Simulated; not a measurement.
# Density of states of RbScS₂ by r²SCAN, LDA and PBEsol

RbScS₂ (space group R3̄m, No. 166), a = 3.830 Å and c = 22.656 Å. The same cell was run with r²SCAN, LDA and PBEsol. Each set counts from its own valence-band top. Curves are smoothed (Gaussian, σ = 0.1 eV).

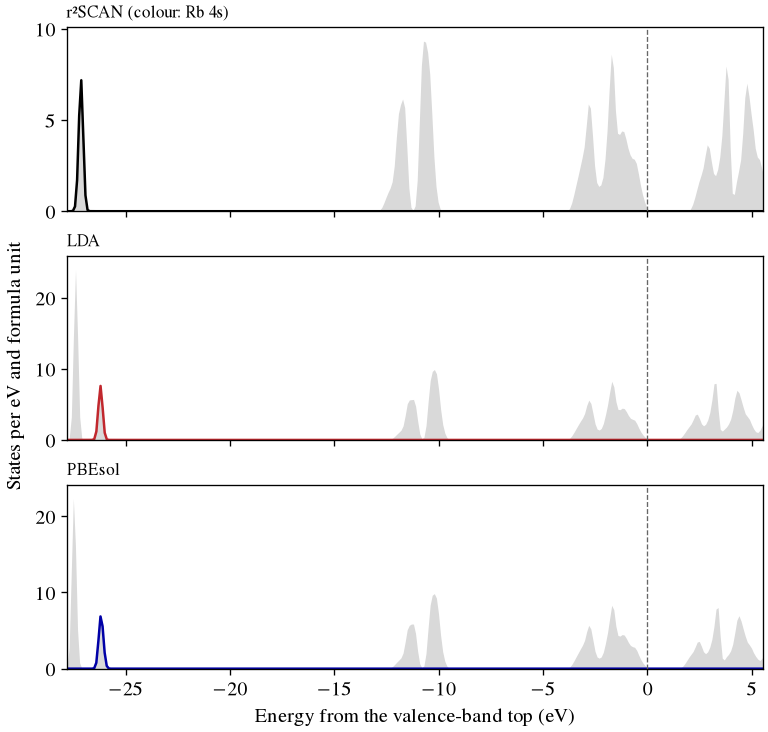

Means are taken over the group of filled bands that holds most of a shell.

```
 level  gap (eV)  mean energy of filled Rb 4s (eV)  mean energy of filled S 3p (eV)
r²SCAN      2.10                            −27.14                            −1.80
   LDA      1.55                            −26.20                            −1.81
PBEsol      1.64                            −26.17                            −1.81
```

r²SCAN gives the widest gap, 2.10 eV, and LDA the narrowest, 1.55 eV. Counted from the valence-band top, the filled Rb 4s states lie at −26.17 eV on average with PBEsol and at −27.14 eV with r²SCAN.

Values given without a source come from calculations.

Wall times of the underlying runs (SCF, bands and DOS, RbScS2, 4 atoms, k-mesh 8×8×8, dense mesh 14×14×14), all on 2 threads of Arm Neoverse V2, shared host:

| level | cutoff | wall time |
| --- | --- | --- |
| r2SCAN | 500 eV | 35 s |
| LDA | 420 eV | 17 s |
| PBEsol | 420 eV | 17 s |
